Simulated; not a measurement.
# V_B-H2 (0) in a 54-atom cell of BP (F-43m), part 2 of 2

How does the lattice of BP (F-43m) respond to V_B-H2 at charge 0, and which states lie at the filling edge? The model is a cell of 54 host atoms with 1 B taken out and 2 H put in.

Plane-wave PAW DFT, r2SCAN; relaxation and single points of a defect supercell.

So far: The starting structure; Relaxing the atoms, r2SCAN.

## (2) Relaxing the atoms, r2SCAN (continued)

Level of this step: plane-wave PAW DFT, r2SCAN; relaxation of all atoms of a defect supercell; PAW set soft_1.

The steps of the relaxation:

| step | energy less that of the first step (eV) | largest force component (eV/Å) |
| --- | --- | --- |
| 1 | 0.0000 | 4.5803 |
| 2 | -2.2812 | 2.0085 |
| 3 | -2.9568 | 0.7532 |
| 4 | -3.0899 | 0.4255 |
| 5 | -3.1209 | 0.0585 |
| 6 | -3.1215 | 0.0101 |
| 7 | -3.1215 | 0.0088 |
| 8 | -3.1216 | 0.0080 |
| 9 | -3.1217 | 0.0100 |
| 10 | -3.1217 | 0.0744 |
| 11 | -3.1227 | 0.0464 |
| 12 | -3.1222 | 0.1985 |
| 13 | -3.1247 | 0.0169 |

Relaxation step 12 was tried and not accepted.

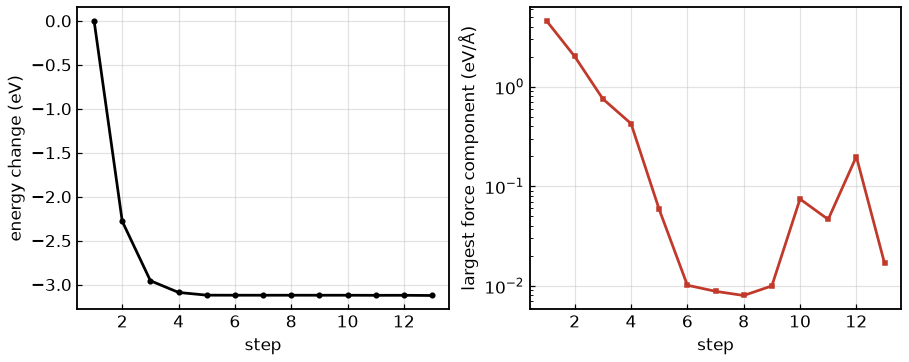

Energy and largest force along the relaxation.

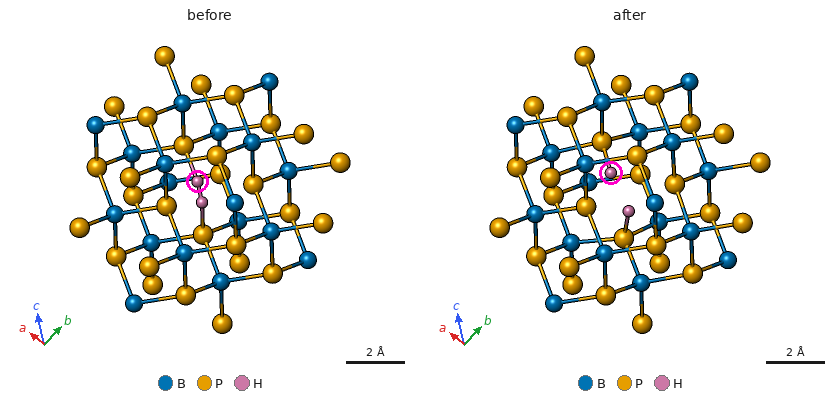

Before and after: the atoms that start within 5 Å of the centre. H55, which moves most, is ringed if it is among them.

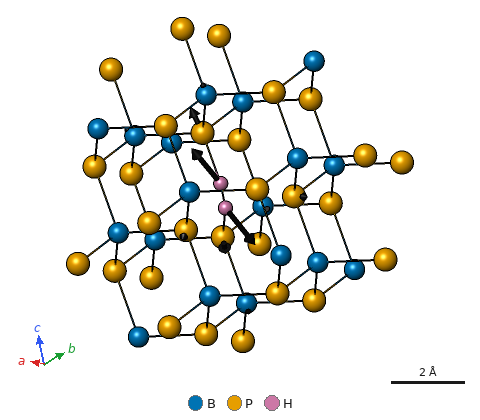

Displacements in the relaxation from the typed sites near the centre, exaggerated, the mean shift taken out; the longest in the cell stands for 0.39 Å.

The atoms that moved most (Å, from the sites as typed, ahead of the random displacement, the mean shift of all atoms taken out):

| atom | dx | dy | dz | length |
| --- | --- | --- | --- | --- |
| H55 | 0.128 | 0.370 | 0.017 | 0.392 |
| H54 | -0.133 | -0.366 | 0.013 | 0.390 |
| P22 | -0.085 | -0.113 | -0.078 | 0.161 |
| P24 | 0.086 | 0.114 | -0.076 | 0.161 |
| P28 | 0.032 | -0.021 | 0.060 | 0.071 |
| P40 | -0.029 | 0.022 | 0.061 | 0.071 |
| B43 | 0.029 | 0.032 | -0.006 | 0.044 |
| B45 | -0.028 | -0.031 | -0.007 | 0.043 |

The largest force component ends at 0.0169 eV/Å, within the tolerance of 0.02 eV/Å. The energy fell by 3.12 eV, counted from the randomly displaced start.

Neighbours of the ideal centre at the end:

| atom | distance (Å) |
| --- | --- |
| H54 | 0.792 |
| H55 | 0.792 |
| P40 | 2.022 |
| P28 | 2.033 |
| P22 | 2.124 |
| P24 | 2.127 |
| B5 | 3.186 |
| B35 | 3.200 |
| B11 | 3.201 |
| B50 | 3.202 |
| B41 | 3.205 |
| B9 | 3.212 |
| B25 | 3.213 |
| B52 | 3.221 |
| B37 | 3.246 |
| B45 | 3.248 |

Neighbours of the added atoms: H54: P22 1.40, H55 1.50, P28 2.20 Å; H55: P24 1.40, H54 1.50, P40 2.19 Å.

## (3) Single point on the relaxed structure

This run also reports how far each state near the gap is spread, and the spin density at the nuclei.

File q0_M1.point/input.yaml:

```yaml
crystal:
  checkpoint: "../q0_M1.relax.run"
  host: checkpoint
basis:
  ecutwfc: 500
  xc_grid: 2
hamiltonian:
  xc: r2scan
  pseudopotentials: { kind: paw, paw: { folder: soft_1 } }
kpoints:
  mp_grid: { grid: [2, 2, 2], shift: [0.5, 0.5, 0.5] }
magnetization:
  spin_polarized: true
  initial_magnetization: 1
  spin_locking: { lock_magnetization: hard }
scf:
  occupations: { method: fixed }
  max_iter: 60
output:
  forces: true
  eigenvalues: true
  charged_corrections:
    epsilon: 9.31
    static_epsilon: 9.42
    defect_position: [0.666667, 0.333333, 0.666667]
  eigenstates: { localisation: true }
  populations: true
  efg: {}
checkpoint:
  read: "../q0_M1.relax.run"
  write: "../q0_M1.point.run"
  compress: false
  write_wavefunctions: false
  write_every: 100000
```

Run with:

```bash
> dft run input.yaml --threads 4 --pin off --max-ram 7536MiB --backend cpu --events-out ev --progress --plain --runs-dir out
```

Numbers of over 12 decimals in the logs are rounded to 6 here.

What it wrote:

```text
[...]
crystal.checkpoint: the structure is that of <dir>, a `relax` run, at its step 13: its result, under r2scan at a charge of 0 e; 55 atoms read, 0 with a starting moment; crystal.structure_sha256 for this input is
[...]
Crystal: 55 atoms, lattice volume = 630.129 Å³
Basis set: ecut = 500 eV, 16049 PW (Γ), exchange–correlation on 144×144×144 points (8 copies of the dense FFT grid, shifted against one another)
Bands: 163, of which v1, the nominal top of the filled ones, is band 108 counted from 1 (107 counted from 0)
Symmetry: 1 space group operations
[...]
k-points: 4 of 8 (time reversal used)
[...]
Stability of the state it starts from, as read at its close in the collinear treatment: not read, because the mixer in use, unlike msr1, does not test its closes by its own steps (another_mixer); its run was given moments
Starting moments: Σ|m| = 1 μB on 55 of 55 sites; this step starts from the density that it was given
[...]
SCF iter   1: F=—  HF=-24622.410530 eV  |F-HF|=—  |Δ(HF+E_count)|=         —  Δρ=5.15e-7 (↑5.15e-7 ↓5.15e-7)  dr2=4.41e-9  dr2_τ=4.89e-11  dr2_m=2.68e-12  M=1.000 μB ∫|m|=1.094 μB  β_m=1.20  ethr=6.54e-12  ⟨swp⟩=3.5  Hψ=3070  notcnv=0
[...]
SCF iter   2: F=-24622.410530 eV  HF=-24622.410530 eV  |F-HF|=2.79e-9  |Δ(HF+E_count)|=   2.13e-9  Δρ=3.92e-7 (↑3.92e-7 ↓3.92e-7)  dr2=2.56e-9  dr2_τ=2.73e-11  dr2_m=2.17e-13  M=1.000 μB ∫|m|=1.094 μB  ethr=2.05e-12  ⟨swp⟩=2.0  Hψ=2154  notcnv=0
SCF 1 converged in 2 iterations: F = -24622.410530 eV  dr2 = 2.56e-9
[...]
this state was not tested for a lower state beside it, because the mixer in use, unlike msr1, does not test its closes by its own steps (another_mixer; see scf.mixing.algorithm and scf.lower_state_search)
SCF converged after 2 iterations
Magnetization: 1.0000 μB (108.0000 up, 107.0000 down)
Absolute magnetization: 1.0963 μB (∫|ρ↑−ρ↓|, with the PAW one-centre terms)
[...]
Per-site moments (μB) at R_I (Å): [(0.00039606, 0.809262), (0.013541, 0.808181), (0.000271448, 0.809279), [... 52 left out ...]
Free energy (F): -24622.410530 eV
[...]
Internal energy: -24622.410530 eV  (E = F + TS)
E sigma→0 (E₀):  -24622.410530 eV
Fermi energy:    9.476104 (↑ 9.565475, ↓ 9.259981) eV
[...]
--- Forces (eV/Å), atoms counted from 1 ---
  atom   1  B      0.00134598    -0.00102578    -0.00317510
  atom   2  P     -0.00312990     0.00095581     0.00055066
  [... 2 atoms left out ...]
  atom   5  B      0.00944610    -0.00989610    -0.01220723
  [... 5 atoms left out ...]
  atom  11  B     -0.00339929    -0.00100466    -0.00061589
  [... 10 atoms left out ...]
  atom  22  P     -0.00154324     0.00317453    -0.01689239
  [... 1 atom left out ...]
  atom  24  P     -0.00225079    -0.00456102    -0.01415149
  [... 3 atoms left out ...]
  atom  28  P     -0.00120505     0.00284431     0.00719733
  [... 6 atoms left out ...]
  atom  35  B     -0.00424380     0.00454156    -0.01061419
  [... 4 atoms left out ...]
  atom  40  P     -0.00416007     0.00515502     0.00881724
  [... 9 atoms left out ...]
  atom  50  B      0.00686318    -0.00705518     0.00353409
  [... 3 atoms left out ...]
  atom  54  H      0.00780114    -0.00743887     0.00344699
  atom  55  H     -0.00454734     0.01134045     0.00302834
  max |Σ_I F_I| component: 3.66e-3 eV/Å
--- PAW observables at the nuclei: V_zz in 10²¹ V/m², potentials from the cell's mean, atoms counted from 1 ---
  [... 8 lines on atoms farther from the defect left out ...]
  atom   5  B  V_zz =    -0.147636   η = 0.7998   by run symmetry: allowed
            electrostatic potential = -325.720392 V   contact ρ = 485.107198 e/Å³   contact ρ_s (e/Å³): all electrons +0.025894, valence +0.044919
  [... 10 lines on atoms farther from the defect left out ...]
  atom  11  B  V_zz =    -0.166722   η = 0.2422   by run symmetry: allowed
[...]
atom  22  P  V_zz =    +0.853944   η = 0.7534   by run symmetry: allowed
[...]
atom  24  P  V_zz =    +0.879113   η = 0.8160   by run symmetry: allowed
[...]
atom  28  P  V_zz =    -2.135646   η = 0.3904   by run symmetry: allowed
[...]
atom  35  B  V_zz =    -0.151260   η = 0.7831   by run symmetry: allowed
[...]
atom  40  P  V_zz =    -2.130568   η = 0.3657   by run symmetry: allowed
[...]
atom  50  B  V_zz =    -0.204718   η = 0.3454   by run symmetry: allowed
[...]
atom  54  H  V_zz =    +1.634566   η = 0.0693   by run symmetry: allowed
[...]
atom  55  H  V_zz =    +1.609161   η = 0.0721   by run symmetry: allowed
[...]
--- Band table (eV; the first three rows and the last of 8) ---
[...]
[... further k-points left out ...]
--- Löwdin populations: 55 sites ---
  site symbol       q [e]    m [muB]
     0      B      3.6349     0.0004
     1      P      4.2901     0.0254
  [... 2 atoms left out ...]
     4      B      3.6312     0.0235
  [... 5 atoms left out ...]
    10      B      3.6359    -0.0030
  [... 10 atoms left out ...]
    21      P      4.3359     0.0114
  [... 1 atom left out ...]
    23      P      4.3356     0.0142
  [... 3 atoms left out ...]
    27      P      4.5905     0.3172
  [... 6 atoms left out ...]
    34      B      3.6310     0.0242
  [... 4 atoms left out ...]
    39      P      4.5889     0.3214
  [... 9 atoms left out ...]
    49      B      3.6335     0.0021
  [... 3 atoms left out ...]
    53      H      0.9904    -0.0016
    54      H      0.9883    -0.0009
  spilling = 0.008463 (of n_electrons = 215.000000)
```

Wall time 59 s (4 threads of Arm Neoverse V1, shared host); peak memory 2.9 GiB; 3.8 min of CPU time.

States next to the filling edge at the first k-point, on the run's own zero (eigenstates.tsv). The participation number counts the atoms that a state is spread over, of 55; bands count from 0.

| spin | band | energy (eV) | occupation | participation | largest share on | share |
| --- | --- | --- | --- | --- | --- | --- |
| down | 101 | 7.776 | 1.00 | 45.7 | P46 | 0.04 |
| down | 102 | 7.795 | 1.00 | 47.0 | P30 | 0.03 |
| down | 103 | 8.019 | 1.00 | 52.3 | P47 | 0.03 |
| down | 104 | 8.493 | 1.00 | 42.5 | P40 | 0.07 |
| down | 105 | 8.551 | 1.00 | 44.3 | P28 | 0.05 |
| down | 106 | 9.260 | 1.00 | 22.8 | P28 | 0.12 |
| down | 107 | 10.092 | 0.00 | 11.2 | P40 | 0.20 |
| down | 108 | 10.857 | 0.00 | 51.8 | P22 | 0.04 |
| down | 109 | 10.994 | 0.00 | 52.5 | P8 | 0.03 |
| down | 110 | 11.047 | 0.00 | 53.2 | P18 | 0.03 |
| down | 111 | 11.284 | 0.00 | 49.9 | P20 | 0.03 |
| up | 102 | 7.760 | 1.00 | 46.1 | P30 | 0.04 |
| up | 103 | 7.991 | 1.00 | 51.7 | P47 | 0.03 |
| up | 104 | 8.347 | 1.00 | 38.1 | P40 | 0.08 |
| up | 105 | 8.454 | 1.00 | 40.9 | P28 | 0.06 |
| up | 106 | 9.037 | 1.00 | 36.8 | P28 | 0.08 |
| up | 107 | 9.566 | 1.00 | 13.9 | P40 | 0.17 |
| up | 108 | 10.835 | 0.00 | 52.0 | P22 | 0.04 |
| up | 109 | 10.980 | 0.00 | 52.7 | P8 | 0.03 |
| up | 110 | 11.016 | 0.00 | 53.1 | P18 | 0.03 |
| up | 111 | 11.271 | 0.00 | 50.5 | P20 | 0.03 |
| up | 112 | 11.302 | 0.00 | 47.7 | P30 | 0.03 |

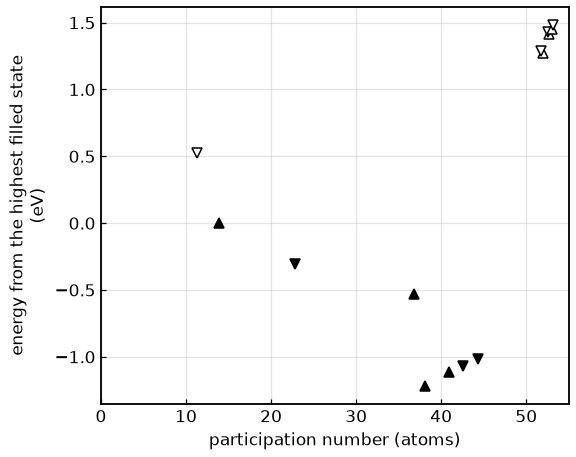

States next to the filling edge at the first k-point: energy against spread. Filled marks are occupied, open marks empty; triangles up and down are the spins.

Valence electrons by atom (Löwdin), nearest atoms first, with the excess over far atoms of the same element, which can also hold differences between inequivalent host sites (the log counts sites from 0):

| atom | distance from the centre (Å) | electrons | excess |
| --- | --- | --- | --- |
| H54 | 0.79 | 0.990 | - |
| H55 | 0.79 | 0.988 | - |
| P40 | 2.02 | 4.589 | 0.296 |
| P28 | 2.03 | 4.591 | 0.298 |
| P22 | 2.12 | 4.336 | 0.043 |
| P24 | 2.13 | 4.336 | 0.043 |
| B5 | 3.19 | 3.631 | -0.004 |
| B35 | 3.20 | 3.631 | -0.004 |

The largest moments in the atoms' spheres: P40 0.10, P28 0.10, P16 0.02, B35 0.02, B5 0.02, P2 0.01 μB.

Contact couplings A = (2/3) μ0 ge μB gN μN ρs / (2S h), for each element's most abundant magnetic isotope:

| atom | isotope | distance from the centre (Å) | contact spin density (e/Å³) | A (MHz) |
| --- | --- | --- | --- | --- |
| P40 | 31P | 2.02 | 1.31 | 352.8 |
| P28 | 31P | 2.03 | 1.31 | 351.7 |
| P16 | 31P | 4.93 | 0.196 | 52.6 |
| P34 | 31P | 4.94 | 0.146 | 39.3 |
| P4 | 31P | 4.92 | 0.125 | 33.6 |
| P32 | 31P | 4.92 | 0.106 | 28.5 |
| P2 | 31P | 4.94 | 0.101 | 27.0 |
| P38 | 31P | 3.76 | 0.0365 | 9.8 |
| H55 | 1H | 0.79 | 0.0134 | 8.9 |
| P30 | 31P | 3.77 | 0.0272 | 7.3 |

From the caveats of place-levels on the r2SCAN run of this state at a 2×2×2 shifted mesh, each cut to its opening words:

- charge 0 (1 μB): flagged: stability check not made

## (4) Results

```yaml
charge: 0
total_moment: 1.00 μB, locked in the input
energy_gained_in_the_first_finished_relaxation_of_this_state_as_set_up: 3.12 eV, from the start as set up
largest_displacement_from_the_places_given_at_the_start: 0.39 Å
atoms_nearest_to_the_centre: H 0.79, H 0.79, P 2.02, P 2.03, P 2.12, P 2.13 Å
states_at_the_filling_edge: highest filled above lowest empty
```

In words: At charge 0 the cell relaxes by 3.12 eV from its start (a figure that depends in part on that start) in its first finished relaxation; after the last one (r2SCAN) atoms stand up to 0.39 Å from the places given at the start. place-levels (r2SCAN) holds charge 0 at 1 μB, and puts (+1/0) at 0.05 eV and (0/−1) at 0.63 eV above the valence top, with a gap of 1.41 eV. The energy fell by 3.125 eV from the randomly displaced start; against the sites as typed, H55 ends farthest off, by 0.39 Å, once the mean shift is taken out. Under r2SCAN at a 2×2×2 shifted mesh, the highest filled level lies above the lowest empty one, over k-points or spin channels, which fixed occupations don't describe. What this leaves open: r2SCAN makes the gap too small and tends to spread out bound carriers.

[Logs are printed without paths, hosts, clocks, repeated set-up lines and the standing remarks that a program may print on its own settings, such as how far it seeks lower states.]

[Hosts, paths, dates, database ids (printed as entryN), source tags and the programs' standing remarks are cut or masked in the printed files.]

[A defect's name tells the site on which it was built; relaxed atoms can leave that site.]

[For some hosts the program warned that the k-mesh of the response run may be too coarse for force constants and the static dielectric constant; such warnings are not shown here.]
